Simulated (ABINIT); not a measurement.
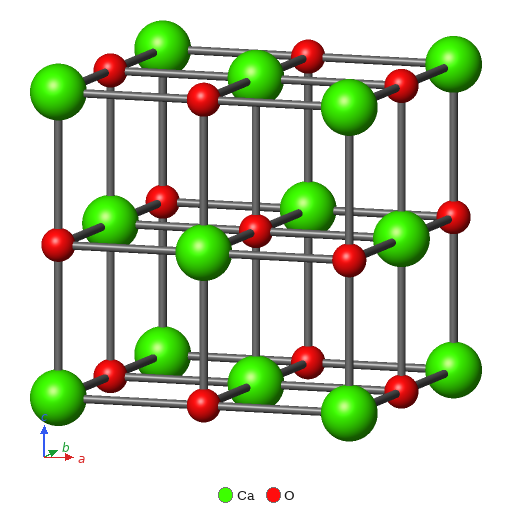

System: CaO, space group Fm-3m (No. 225). The picture shows the conventional cell.

Input of the run:
```
ndtset 7
getwfk -1
scalecart1 3*0.9795861087
scalecart2 3*0.9864848297
scalecart3 3*0.9932883884
scalecart4 3*1.0000000000
scalecart5 3*1.0066227096
scalecart6 3*1.0131594038
scalecart7 3*1.0196128224

pp_dirpath "./"
pseudos "Ca.GGA_PBE-JTH.xml, O.GGA_PBE-JTH.xml"

acell 6.4234456684 6.4234456684 6.4234456684
rprim
     0.0000000000     0.7071067812     0.7071067812
     0.7071067812     0.0000000000     0.7071067812
     0.7071067812     0.7071067812     0.0000000000
ntypat 2
znucl 20 8
natom 2
typat 1 2
xred
     0.0000000000     0.0000000000     0.0000000000
     0.5000000000     0.5000000000     0.5000000000

ecut 23.0
pawecutdg 45.0

kptopt 1
ngkpt 10 10 10
nshiftk 1
shiftk 0.0 0.0 0.0

ixc 27

nband 12
occopt 3
tsmear 0.05 eV

nstep 100
tolvrs 1.0e-9

iomode 3
prtwf 1
prtden 0
prteig 0
prtebands 0
enunit 2
```

Command:
```bash
abinit run.abi > log 2>&1
```

Method: plane-wave DFT, no spin polarisation; energies at scaled volumes of the given cell, shape and fractions fixed, counted from the fit's minimum, third-order Birch-Murnaghan fit (ABINIT 10.8.3). Level: HCTH407.

- k mesh: 10×10×10
- occupations: Fermi–Dirac
- smearing width: 0.05 eV
- potentials: JTH PAW PBE v2.0
- wave cutoff: 625.9 eV
- program settings: ecut fine grid 1224.51 eV

Predict the energy against volume. The volume takes the values 13.05, 13.33, 13.61, 13.89, 14.16, 14.44, 14.72 Å³/atom.

A third-order Birch–Murnaghan fit gives V0 = 14.52 Å³/atom, B0 = 91.3 GPa and B′ = 4.3. The energy is 50.96 meV/atom at volume 13.05 Å³/atom and 0.77 meV/atom at 14.72 Å³/atom; the lowest computed point is at volume 14.44 Å³/atom (0.12 meV/atom), and no other minimum shows.

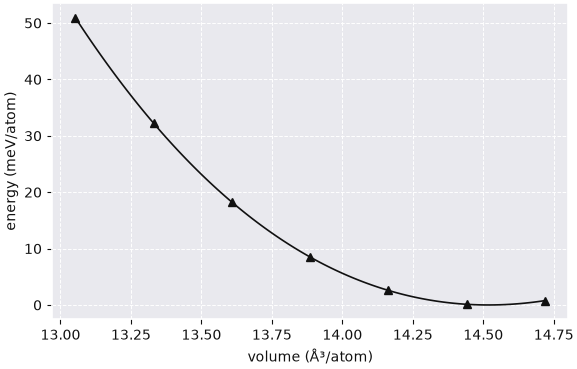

Keep in mind: pressures at fixed basis lie under the slope of the energies.

The HCTH407 equation of state behind this (2 atoms in its input) took 2.3 min on one thread of Intel Xeon Platinum 8488C (Sapphire Rapids). The host was shared with other jobs.
